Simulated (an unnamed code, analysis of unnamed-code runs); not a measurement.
# monolayer AlClO with V_Al-H2, part 2 of 3

Question: what does V_Al-H2 cost in monolayer AlClO, which spin state does it take, and where do its states lie against the vacuum level? Model: a cell of 96 host atoms with 1 Al taken out and 2 H put in, with vacuum above and below.

unnamed code; plane-wave PAW DFT, PBEsol; supercells relaxed in a periodic cell with vacuum, the primitive cell and the final single points with the Coulomb interaction cut along the normal.

So far. Step 4 (Band edges against the vacuum level): The band edges were searched for over the zone, on the density of this mesh. The valence top lies 7.84 eV and the conduction bottom 1.95 eV below the vacuum level: a gap of 5.89 eV.

## Step 5: Relaxing the neutral defect

Level of this step: plane-wave PAW DFT, PBEsol, fully periodic cell with vacuum; relaxation of a defect in a monolayer at fixed charge, a uniform background where charged (unnamed code).

Atoms start from random displacements, so no symmetry is imposed. The relaxation runs in a plain periodic cell, 19 Å high against 37 Å with the cut-off, with 14 Å between the perfect sheet and its image; that is cheaper, but a defect with a dipole feels the field of its images there. The electron count is odd, and the moment is held at 1 μB.

q0_M1.relax/input.yaml

```yaml
crystal:
  lattice:
    - [14.54964073, 0.0, 0.0]
    - [0.0, 12.5550175, 0.0]
    - [0.0, 0.0, 19.0]
  atoms:
    - { symbol: Al, position: [0.0, 0.0, 0.5433281] }
    - { symbol: Al, position: [0.125, 0.125, 0.4566719] }
[... 6 atom lines left out ...]
    - { symbol: Cl, position: [0.25, 0.375, 0.63159448] }
[... 5 atom lines left out ...]
    - { symbol: Cl, position: [0.25, 0.625, 0.63159448] }
[... 10 atom lines left out ...]
    - { symbol: Al, position: [0.375, 0.125, 0.4566719] }
    - { symbol: Cl, position: [0.5, 0.125, 0.63159448] }
[... 3 atom lines left out ...]
    - { symbol: Al, position: [0.25, 0.25, 0.5433281] }
    - { symbol: Al, position: [0.375, 0.375, 0.4566719] }
    - { symbol: Cl, position: [0.5, 0.375, 0.63159448] }
    - { symbol: Cl, position: [0.375, 0.25, 0.36840552] }
    - { symbol: O, position: [0.375, 0.25, 0.52039506] }
    - { symbol: O, position: [0.25, 0.375, 0.47960494] }
    - { symbol: Al, position: [0.25, 0.5, 0.5433281] }
    - { symbol: Al, position: [0.375, 0.625, 0.4566719] }
    - { symbol: Cl, position: [0.5, 0.625, 0.63159448] }
    - { symbol: Cl, position: [0.375, 0.5, 0.36840552] }
    - { symbol: O, position: [0.375, 0.5, 0.52039506] }
    - { symbol: O, position: [0.25, 0.625, 0.47960494] }
    - { symbol: Al, position: [0.25, 0.75, 0.5433281] }
[... 1 atom line left out ...]
    - { symbol: Cl, position: [0.5, 0.875, 0.63159448] }
    - { symbol: Cl, position: [0.375, 0.75, 0.36840552] }
    - { symbol: O, position: [0.375, 0.75, 0.52039506] }
[... 2 atom lines left out ...]
    - { symbol: Al, position: [0.625, 0.125, 0.4566719] }
[... 3 atom lines left out ...]
    - { symbol: O, position: [0.5, 0.125, 0.47960494] }
    - { symbol: Al, position: [0.5, 0.25, 0.5433281] }
    - { symbol: Al, position: [0.625, 0.375, 0.4566719] }
    - { symbol: Cl, position: [0.75, 0.375, 0.63159448] }
    - { symbol: Cl, position: [0.625, 0.25, 0.36840552] }
    - { symbol: O, position: [0.625, 0.25, 0.52039506] }
    - { symbol: O, position: [0.5, 0.375, 0.47960494] }
    - { symbol: Al, position: [0.625, 0.625, 0.4566719] }
    - { symbol: Cl, position: [0.75, 0.625, 0.63159448] }
    - { symbol: Cl, position: [0.625, 0.5, 0.36840552] }
    - { symbol: O, position: [0.625, 0.5, 0.52039506] }
    - { symbol: O, position: [0.5, 0.625, 0.47960494] }
    - { symbol: Al, position: [0.5, 0.75, 0.5433281] }
    - { symbol: Al, position: [0.625, 0.875, 0.4566719] }
[... 1 atom line left out ...]
    - { symbol: Cl, position: [0.625, 0.75, 0.36840552] }
    - { symbol: O, position: [0.625, 0.75, 0.52039506] }
    - { symbol: O, position: [0.5, 0.875, 0.47960494] }
[... 6 atom lines left out ...]
    - { symbol: Al, position: [0.75, 0.25, 0.5433281] }
[... 4 atom lines left out ...]
    - { symbol: O, position: [0.75, 0.375, 0.47960494] }
    - { symbol: Al, position: [0.75, 0.5, 0.5433281] }
[... 4 atom lines left out ...]
    - { symbol: O, position: [0.75, 0.625, 0.47960494] }
    - { symbol: Al, position: [0.75, 0.75, 0.5433281] }
[... 5 atom lines left out ...]
    - { symbol: H, position: [0.443999, 0.5, 0.52644916] }
    - { symbol: H, position: [0.556001, 0.5, 0.52644916] }
basis:
  ecutwfc: 420
  xc_grid: 2
hamiltonian:
  xc: pbesol
kpoints:
  mp_grid: { grid: [1, 1, 1] }
magnetization:
  spin_polarized: true
  initial_magnetization: 1
  spin_locking: { lock_magnetization: hard }
scf:
  occupations: { method: fixed }
  max_iter: 60
output:
  forces: true
relax:
  f_tol: 0.02
  max_steps: 80
  random_displacement: { amplitude: 0.03, seed: 9870 }
```

Started as:

```bash
> dft run input.yaml --threads 4 --pin off --max-ram 10362MiB --backend cpu --events-out ev --progress --plain --runs-dir out
```

Numbers of over 12 decimals in the logs are rounded to 6 here.

What it wrote:

```text
[...]
Crystal: 97 atoms, lattice volume = 3470.749 Å³
Basis set: ecut = 420 eV, 67739 PW (Γ), exchange–correlation on 200×180×256 points (8 copies of the dense FFT grid, shifted against one another)
Bands: 353, of which v1, the nominal top of the filled ones, is band 256 counted from 1 (255 counted from 0)
Symmetry: 1 space group operations
k-points: 1
[...]
Starting moments: Σ|m| = 1 μB on 97 of 97 sites
[...]
SCF iter   1: F=—  HF=-68378.115414 eV  |F-HF|=—  |Δ(HF+E_count)|=         —  Δρ=3.43e-2 (↑3.37e-2 ↓3.43e-2)  dr2=1.69e2  dr2_m=1.69e-1  M=1.000 μB ∫|m|=1.033 μB  β_m=0.30  ethr=3.10e-3  ⟨swp⟩=7.0  Hψ=2742  notcnv=0  defer=186
[...]
spin=Collinear: Resta preconditioning applied to the charge; magnetization (m = ρ↑ − ρ↓) channel mixes plain (no charge-response kernel on spin).
SCF iter   2: F=—  HF=-68333.407028 eV  |F-HF|=—  |Δ(HF+E_count)|=    4.47e1  Δρ=1.28e-2 (↑1.25e-2 ↓1.28e-2)  dr2=2.37e1  dr2_m=8.92e-2  M=1.000 μB ∫|m|=1.256 μB  β_m=0.37  ethr=3.10e-3  ⟨swp⟩=4.5  Hψ=1438  notcnv=0  defer=189
[...]
SCF iter  12: F=-68326.345861 eV  HF=-68326.345861 eV  |F-HF|=6.00e-8  |Δ(HF+E_count)|=   4.32e-7  Δρ=1.25e-6 (↑1.25e-6 ↓1.23e-6)  dr2=9.92e-8  dr2_m=1.03e-8  M=1.000 μB ∫|m|=1.084 μB  ethr=2.11e-10  ⟨swp⟩=3.0  Hψ=1235  notcnv=0
SCF 1 converged in 12 iterations: F = -68326.345861 eV  dr2 = 9.92e-8
[...]
relax step   1: F+E_penalty+E_count = -68326.34586136 eV  Δ(F+E_penalty+E_count) = +0.000e0 eV  max|allowed force component| = 1.973e0 eV/Å  Δτ_max = 0.0000 Å  (12 SCF iters, dr2 threshold 1.00e-5 eV, accepted)
[...]
relax step   2: F+E_penalty+E_count = -68327.17790833 eV  Δ(F+E_penalty+E_count) = -8.320e-1 eV  max|allowed force component| = 1.024e0 eV/Å  Δτ_max = 0.1947 Å  (9 SCF iters, dr2 threshold 1.00e-4 eV, accepted)
relax step   3: F+E_penalty+E_count = -68327.71026415 eV  Δ(F+E_penalty+E_count) = -5.324e-1 eV  max|allowed force component| = 1.460e0 eV/Å  Δτ_max = 0.1913 Å  (7 SCF iters, dr2 threshold 6.55e-5 eV, accepted)
relax step   4: F+E_penalty+E_count = -68328.06677058 eV  Δ(F+E_penalty+E_count) = -3.565e-1 eV  max|allowed force component| = 1.453e0 eV/Å  Δτ_max = 0.1969 Å  (7 SCF iters, dr2 threshold 1.00e-4 eV, accepted)
relax step   5: F+E_penalty+E_count = -68328.23555097 eV  Δ(F+E_penalty+E_count) = -1.688e-1 eV  max|allowed force component| = 6.064e-1 eV/Å  Δτ_max = 0.1060 Å  (8 SCF iters, dr2 threshold 1.00e-4 eV, accepted)
relax step   6: F+E_penalty+E_count = -68328.33280755 eV  Δ(F+E_penalty+E_count) = -9.726e-2 eV  max|allowed force component| = 4.181e-1 eV/Å  Δτ_max = 0.1920 Å  (7 SCF iters, dr2 threshold 6.41e-5 eV, accepted)
relax step   7: F+E_penalty+E_count = -68328.29018124 eV  Δ(F+E_penalty+E_count) = +4.263e-2 eV  max|allowed force component| = 3.849e-1 eV/Å  Δτ_max = 0.0602 Å  (8 SCF iters, dr2 threshold 3.04e-5 eV, rejected (line search))
relax step   8: F+E_penalty+E_count = -68328.35177579 eV  Δ(F+E_penalty+E_count) = -1.897e-2 eV  max|allowed force component| = 4.349e-2 eV/Å  Δτ_max = 0.0293 Å  (11 SCF iters, accepted)
relax step   9: F+E_penalty+E_count = -68328.35258237 eV  Δ(F+E_penalty+E_count) = -8.066e-4 eV  max|allowed force component| = 2.467e-2 eV/Å  Δτ_max = 0.0108 Å  (9 SCF iters, accepted)
[...]
relax step  10: F+E_penalty+E_count = -68328.35289706 eV  Δ(F+E_penalty+E_count) = -3.147e-4 eV  max|allowed force component| = 8.939e-3 eV/Å  Δτ_max = 0.0053 Å  (8 SCF iters, accepted)
SCF converged after 8 iterations
Stability checked in part: among states of this total moment the steps that led to this state did not find it unstable. No probe was made; neither looks for a lower state of another moment (fixed_total_moment; see scf.lower_state_search)
Magnetization: 1.0000 μB (256.0000 up, 255.0000 down)
Absolute magnetization: 1.0799 μB (∫|ρ↑−ρ↓|, with the PAW one-centre terms)
[...]
Per-site moments (μB) at R_I (Å): [(-2.1375607731282985e-7, 0.767013), (-1.5901736938497216e-6, 0.768777), (8.54282765004331e-5, 0.947817), [... 94 left out ...]
Free energy (F): -68328.352897 eV
[...]
Internal energy: -68328.352897 eV  (E = F + TS)
E sigma→0 (E₀):  -68328.352897 eV
Fermi energy:    -3.086274 (↑ -3.088135, ↓ -3.086274) eV
[...]
--- Forces (eV/Å), atoms counted from 1 ---
  atom   1  Al    -0.00014391     0.00076883     0.00497630
  atom   2  Al     0.00111702     0.00196218     0.00144006
  [... 29 atoms left out ...]
  atom  32  Al     0.00042911    -0.00030754     0.00576174
  atom  33  Cl     0.00031029    -0.00295135     0.00050500
  [... 4 atoms left out ...]
  atom  38  Al     0.00013777     0.00217889     0.00488114
  atom  39  Cl    -0.00019023     0.00179981     0.00039475
  [... 1 atom left out ...]
  atom  41  O     -0.00174443    -0.00190033    -0.00144544
  [... 18 atoms left out ...]
  atom  60  O     -0.00098264     0.00067579     0.00047308
  [... 3 atoms left out ...]
  atom  64  O      0.00519081    -0.00012776     0.00125261
  atom  65  O      0.00073683    -0.00083520    -0.00021852
  [... 30 atoms left out ...]
  atom  96  H      0.00510607     0.00164453     0.00370019
  atom  97  H     -0.00684631     0.00042032     0.00207587
  max |Σ_I F_I| component: 2.13e-5 eV/Å
--- Relaxed structure (10 steps of the walk, 9 accepted, 0 SCFs on fresh bases) ---
  F+E_penalty+E_count = -68328.35289706 eV   max|allowed force component| = 8.939e-3 eV/Å
  atoms:
    - { symbol: Al, position: [-3.293181976391246e-5, 9.38993975264839e-5, 0.542373] }
    - { symbol: Al, position: [0.124809, 0.124843, 0.455337] }
    [... 29 atoms left out ...]
    - { symbol: Al, position: [0.378730, 0.372455, 0.456450] }
    - { symbol: Cl, position: [0.499929, 0.370074, 0.633554] }
    [... 4 atoms left out ...]
    - { symbol: Al, position: [0.378763, 0.627691, 0.456551] }
    - { symbol: Cl, position: [0.499976, 0.631017, 0.633820] }
    [... 1 atom left out ...]
    - { symbol: O, position: [0.372878, 0.500041, 0.522294] }
    [... 18 atoms left out ...]
    - { symbol: O, position: [0.499957, 0.358751, 0.473220] }
    [... 3 atoms left out ...]
    - { symbol: O, position: [0.627041, 0.500050, 0.522327] }
    - { symbol: O, position: [0.499963, 0.641425, 0.473355] }
    [... 30 atoms left out ...]
    - { symbol: H, position: [0.417231, 0.499606, 0.561577] }
    - { symbol: H, position: [0.582755, 0.499723, 0.561656] }
```

Elapsed: 9.3 min, on 4 threads of Arm Neoverse V1, shared host; peak memory 5.4 GiB.

In the next tables energies count from the displaced start, and moves from the positions in the input.

The steps of the relaxation:

```csv
step,energy less that of the first step (eV),largest force component (eV/Å)
1,0.0000,1.9732
2,-0.8320,1.0235
3,-1.3644,1.4605
4,-1.7209,1.4529
5,-1.8897,0.6064
6,-1.9869,0.4181
7,-1.9443,0.3849
8,-2.0059,0.0435
9,-2.0067,0.0247
10,-2.0070,0.0089
```

Relaxation step 7 was tried and not accepted.

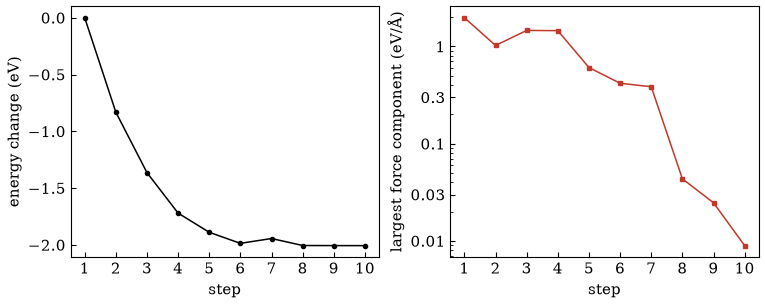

Energy and largest force along the relaxation.

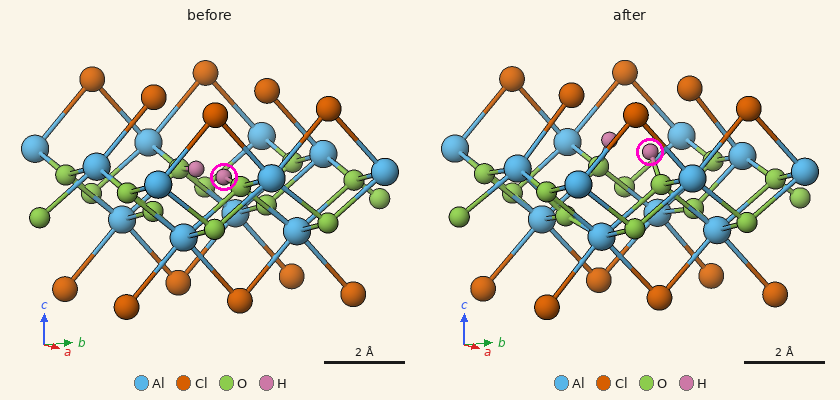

Before and after: the atoms that start within 5 Å of the centre. H97, which moves most, is ringed if it is among them.

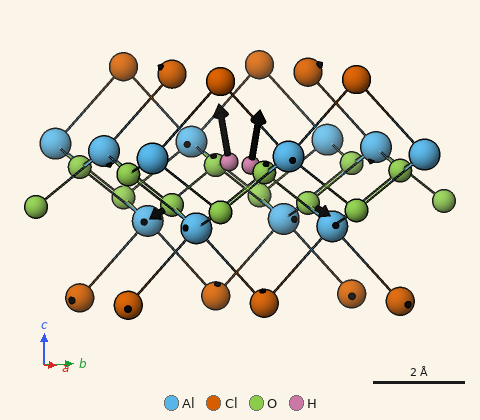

Displacements in the relaxation from the typed sites near the centre, exaggerated, the mean shift taken out; the longest in the cell stands for 0.78 Å.

The atoms that moved most (Å, from the sites as typed, ahead of the random displacement, the mean shift of all atoms taken out):

```csv
atom,dx,dy,dz,length
H97,0.390,-0.005,0.671,0.776
H96,-0.389,-0.006,0.670,0.775
O60,0.000,-0.205,-0.119,0.237
O65,0.000,0.205,-0.116,0.236
Cl39,0.000,0.074,0.045,0.087
Cl34,-0.070,-0.024,-0.017,0.076
Cl58,0.070,-0.023,-0.017,0.076
Cl69,0.069,0.023,-0.016,0.075
```

Neighbours of the ideal centre at the end:

```csv
atom,distance (Å)
H96,1.361
H97,1.361
O64,1.852
O41,1.853
O60,2.059
O65,2.059
Cl33,2.581
Cl39,2.594
```

With the common shift of the atoms taken out, the largest displacement is 0.78 Å, and the sheet with its defect is 0.07 Å thicker than the perfect one.

(Continued in part 3 of 3.)

[Logs are printed without paths, hosts, clocks, repeated set-up lines and the standing remarks that a program may print on its own settings, such as how far it seeks lower states.]

[Hosts, paths, dates, database ids (printed as entryN), source tags and the programs' standing remarks are cut or masked in the printed files.]

[Maps of the electrostatic potential energy from the unnamed code leave out the sawtooth potential of an applied field or a dipole correction, so their vacuum need not be flat.]
